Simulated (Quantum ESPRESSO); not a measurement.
# PbS (Galena): zone-centre phonons, part 2 of 2

Aim: the zone-centre modes of PbS (Galena).

Quantum ESPRESSO 7.5; DFT LDA, scalar-relativistic, plane waves, PseudoDojo norm-conserving pseudopotentials.

So far. Step 2 (A probe with smearing): A gap of 0.24 eV on this mesh is too small to trust, so smearing is kept; the start stands at -2.7 GPa. Step 4 (Self-consistent run for the response): The cell stands at -0.002 GPa, close enough for phonons. The relaxed cell has a = 5.846 Å (conventional setting).

The database entry behind the starting cell differs from later determinations by our own check (about 0.1 % short), so it need not match the best structure at ambient conditions.

## (5) Zone-centre response

At q = 0 one unit cell holds all displacements; symmetry groups them into irreducible representations that are solved one by one. With smeared occupations no response to a homogeneous field can be asked.

Input file ph.in:

```
phonons
&inputph
   prefix = 'x'
   outdir = './tmp'
   fildyn = 'g.dyn'
   tr2_ph = 1.0d-18
   alpha_mix(1) = 0.4
   nmix_ph = 8
/
0.000000000000 0.000000000000 0.000000000000
```

Launch:

```sh
$ OMP_NUM_THREADS=1 mpirun -n 4 ph.x -nk 4 -in ph.in > ph.out
```

The log of the run:

```text
[banners, grids, parts of the stress and lines that vanish by symmetry left out]
[banner, memory and clock lines left out]
Program PHONON v.7.5

     ./tmp/x.save/

     IMPORTANT: XC functional enforced from input :
     Exchange-correlation= PW
                           (   1   4   0   0   0   0   0)
     Any further DFT definition will be discarded
     Please, verify this is what you really want

     G-vector sticks info

     Reading collected, re-writing distributed wavefunctions in ./tmp/

     Number and degeneracy of irreps per q-point
       N         xq(1)         xq(2)         xq(3)   N irreps
       1   0.000000000   0.000000000   0.000000000       2
        3   3

     Calculation of q =    0.0000000   0.0000000   0.0000000

     phonons

     bravais-lattice index     =            2
     lattice parameter (alat)  =      11.0478  a.u.
     unit-cell volume          =     337.1073 (a.u.)^3
     number of atoms/cell      =            2
     number of atomic types    =            2
     kinetic-energy cut-off    =      62.0000  Ry
     charge density cut-off    =     248.0000  Ry
     convergence threshold     =      1.0E-18
     beta                      =       0.4000
     number of iterations used =            8
     Exchange-correlation= PW
                           (   1   4   0   0   0   0   0)

     celldm(1)=   11.04781  celldm(2)=    0.00000  celldm(3)=    0.00000
     celldm(4)=    0.00000  celldm(5)=    0.00000  celldm(6)=    0.00000

     crystal axes: (cart. coord. in units of alat)
               a(1) = ( -0.5000  0.0000  0.5000 )
               a(2) = (  0.0000  0.5000  0.5000 )
               a(3) = ( -0.5000  0.5000  0.0000 )

     reciprocal axes: (cart. coord. in units 2 pi/alat)
               b(1) = ( -1.0000 -1.0000  1.0000 )
               b(2) = (  1.0000  1.0000  1.0000 )
               b(3) = ( -1.0000  1.0000 -1.0000 )

     Atoms inside the unit cell:

     Cartesian axes

     site n.  atom      mass           positions (alat units)
        1  Pb    207.2000   tau(    1) = (    0.00000    0.00000    0.00000  )
        2  S      32.0600   tau(    2) = (   -0.50000    0.50000    0.50000  )

     Computing dynamical matrix for
                    q = (   0.0000000   0.0000000   0.0000000 )

     49 Sym.Ops. (with q -> -q+G )

     G cutoff =  766.7328  (  22219 G-vectors)     FFT grid: ( 40, 40, 40)

     number of k points=    72  Gaussian smearing, width (Ry)=  0.0020
                       cart. coord. in units 2pi/alat
        k(    1) = (   0.0000000   0.0000000   0.0000000), wk =   0.0011574
        k(    2) = (  -0.0833333   0.0833333  -0.0833333), wk =   0.0092593
        k(    3) = (  -0.1666667   0.1666667  -0.1666667), wk =   0.0092593
        [... further k-points left out ...]

     PseudoPot. # 1 for Pb read from file:
     ./pseudo/Pb.upf
     Pseudo is Norm-conserving + core correction, Zval = 14.0
     Using radial grid of 1638 points,  6 beta functions with:
                l(1) =   0
                l(2) =   0
                l(3) =   1
                l(4) =   1
                l(5) =   2
                l(6) =   2

     PseudoPot. # 2 for S  read from file:
     ./pseudo/S.upf
     Pseudo is Norm-conserving + core correction, Zval =  6.0
     Using radial grid of 1132 points,  6 beta functions with:
                l(1) =   0
                l(2) =   0
                l(3) =   1
                l(4) =   1
                l(5) =   2
                l(6) =   2

     Mode symmetry, O_h (m-3m)  point group:

     Atomic displacements:
     There are    2 irreducible representations

     Representation     1      3 modes -  To be done

     Representation     2      3 modes -  To be done

     Alpha used in Ewald sum =   2.4000

     Representation #   1 modes #   1   2   3

     Self-consistent Calculation
      iter #   1   av.it.:   6.4
      thresh= 1.000E-02 alpha_mix =  0.400 |ddv_scf|^2 =  2.018E-07
      iter #   2   av.it.:  13.5
      thresh= 4.493E-05 alpha_mix =  0.400 |ddv_scf|^2 =  7.378E-09
      iter #   3   av.it.:  13.7
      thresh= 8.590E-06 alpha_mix =  0.400 |ddv_scf|^2 =  7.647E-10
      iter #   4   av.it.:  13.0
      thresh= 2.765E-06 alpha_mix =  0.400 |ddv_scf|^2 =  8.541E-11
      iter #   5   av.it.:  13.4
      thresh= 9.242E-07 alpha_mix =  0.400 |ddv_scf|^2 =  7.159E-13
      iter #   6   av.it.:  14.3
      thresh= 8.461E-08 alpha_mix =  0.400 |ddv_scf|^2 =  4.904E-15
      iter #   7   av.it.:  13.5
      thresh= 7.003E-09 alpha_mix =  0.400 |ddv_scf|^2 =  7.601E-16
      iter #   8   av.it.:  14.6
      thresh= 2.757E-09 alpha_mix =  0.400 |ddv_scf|^2 =  1.703E-18
      iter #   9   av.it.:  14.2
      thresh= 1.305E-10 alpha_mix =  0.400 |ddv_scf|^2 =  1.143E-19

     End of self-consistent calculation

     Convergence has been achieved

     Representation #   2 modes #   4   5   6

     Self-consistent Calculation
      iter #   1   av.it.:   9.3
      thresh= 1.000E-02 alpha_mix =  0.400 |ddv_scf|^2 =  2.901E-06
      iter #   2   av.it.:  14.2
      thresh= 1.703E-04 alpha_mix =  0.400 |ddv_scf|^2 =  1.341E-08
      iter #   3   av.it.:  13.5
      thresh= 1.158E-05 alpha_mix =  0.400 |ddv_scf|^2 =  2.467E-09
      iter #   4   av.it.:  13.9
      thresh= 4.967E-06 alpha_mix =  0.400 |ddv_scf|^2 =  1.452E-10
      iter #   5   av.it.:  13.8
      thresh= 1.205E-06 alpha_mix =  0.400 |ddv_scf|^2 =  4.448E-12
      iter #   6   av.it.:  13.6
      thresh= 2.109E-07 alpha_mix =  0.400 |ddv_scf|^2 =  1.751E-14
      iter #   7   av.it.:  13.0
      thresh= 1.323E-08 alpha_mix =  0.400 |ddv_scf|^2 =  3.448E-15
      iter #   8   av.it.:  13.5
      thresh= 5.872E-09 alpha_mix =  0.400 |ddv_scf|^2 =  6.621E-18
      iter #   9   av.it.:  14.1
      thresh= 2.573E-10 alpha_mix =  0.400 |ddv_scf|^2 =  5.624E-19

     End of self-consistent calculation

     Convergence has been achieved

     Number of q in the star =    1
     List of q in the star:
          1   0.000000000   0.000000000   0.000000000

     Diagonalizing the dynamical matrix

     q = (    0.000000000   0.000000000   0.000000000 )

 **************************************************************************
     freq (    1) =      -0.032381 [THz] =      -1.080120 [cm-1]
     freq (    2) =      -0.032381 [THz] =      -1.080120 [cm-1]
     freq (    3) =      -0.032381 [THz] =      -1.080120 [cm-1]
     freq (    4) =       2.080140 [THz] =      69.385989 [cm-1]
     freq (    5) =       2.080140 [THz] =      69.385989 [cm-1]
     freq (    6) =       2.080140 [THz] =      69.385989 [cm-1]
 **************************************************************************

     Mode symmetry, O_h (m-3m)  point group:

     freq (   1-   3) =         -1.1  [cm-1]   --> T_1u G_15  G_4- I
     freq (   4-   6) =         69.4  [cm-1]   --> T_1u G_15  G_4- I
```

Run time: 3.1 min. Hardware: 4 MPI ranks of Arm Neoverse V1, shared host.

Read from the output:

```yaml
largest_acoustic_frequency_at_the_zone_centre_before_the_sum_rule: -1.08 cm⁻¹
highest_optical_zone_centre_mode_no_lo_to_term: 69.39 cm⁻¹
lowest_optical_zone_centre_mode: 69.39 cm⁻¹
```

The acoustic modes at Γ come out as far as 1.1 cm⁻¹ from zero, where they should vanish, a small numerical error.

## (6) Modes with the sum rule

A rigid shift of the crystal must cost nothing, but grids and finite bases break this; the acoustic sum rule is imposed before the matrix is diagonalised again.

Input file dynmat.in:

```
&input
   fildyn = 'g.dyn'
   asr = 'simple'
   fileig = 'dynmat.eig'
/
```

Launch:

```sh
$ dynmat.x -in dynmat.in > dynmat.out
```

The log of the run:

```text
[banner, memory and clock lines left out]
Program DYNMAT v.7.5

     Reading Dynamical Matrix from file g.dyn
     ...Force constants read
     ...epsilon and Z* not read (not found on file)
     A direction for q was not specified:TO-LO splitting will be absent

     Polarizability (A^3 units)
     multiply by 1.000000 for Clausius-Mossotti correction
         0.000000    0.000000    0.000000
         0.000000    0.000000    0.000000
         0.000000    0.000000    0.000000

     IR activities are in (D/A)^2/amu units

# mode   [cm-1]    [THz]      IR
    1     -0.00   -0.0000    0.0000
    2      0.00    0.0000    0.0000
    3      0.00    0.0000    0.0000
    4     69.39    2.0804    0.0000
    5     69.39    2.0804    0.0000
    6     69.39    2.0804    0.0000
```

Wall time 0.46 s (1 thread).

Unit eigenvectors of the mass-weighted matrix after the sum rule; no LO-TO term. Modes at Γ, with each element's share of the kinetic energy:

```
mode  frequency (cm⁻¹)  symmetry  Pb %  S %
   1               0.0  acoustic    87   13
   2               0.0  acoustic    87   13
   3               0.0  acoustic    87   13
   4              69.4       T1u    13   87
   5              69.4       T1u    13   87
   6              69.4       T1u    13   87
```

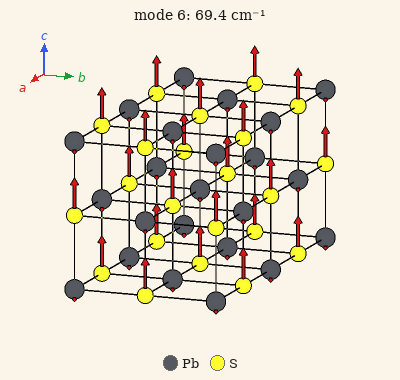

Displacement patterns of mode 6 at Γ; arrows are exaggerated. 2×1×1 conventional cells are drawn. Some periodic images of atoms are drawn too.

The rule moves no optical mode by more than 0.1 cm⁻¹.

## (7) Summary of results

```yaml
space_group_after_relaxation: Fm-3m
volume_per_atom: 25.0 Å³
gap_on_the_k_mesh: 0.0775 eV
highest_optical_zone_centre_mode_no_lo_to_term: 69.4 cm⁻¹
imaginary_optical_modes_at_the_zone_centre_no_q_mesh_in_this_session: none
```

**Reading.** At the LDA level the optical modes of PbS (Galena) at the zone centre lie at 69 cm⁻¹. The gap of the first level, 0.078 eV, is of the size of the smearing, so its band edges are partly filled; its soft modes are unreliable, and so are shifts counted from them. These are harmonic frequencies at zero temperature: anharmonic shifts and linewidths and thermal expansion are left out. Spin-orbit coupling is left out, which can matter for the heavy elements here.

[Host names and launcher messages were left out of these logs when they were recorded.]

[Logs are printed without paths, hosts, clocks, repeated set-up lines and the standing remarks that a program may print on its own settings, such as how far it seeks lower states.]

[Hosts, paths, dates, database ids (printed as entryN), source tags and the programs' standing remarks are cut or masked in the printed files.]
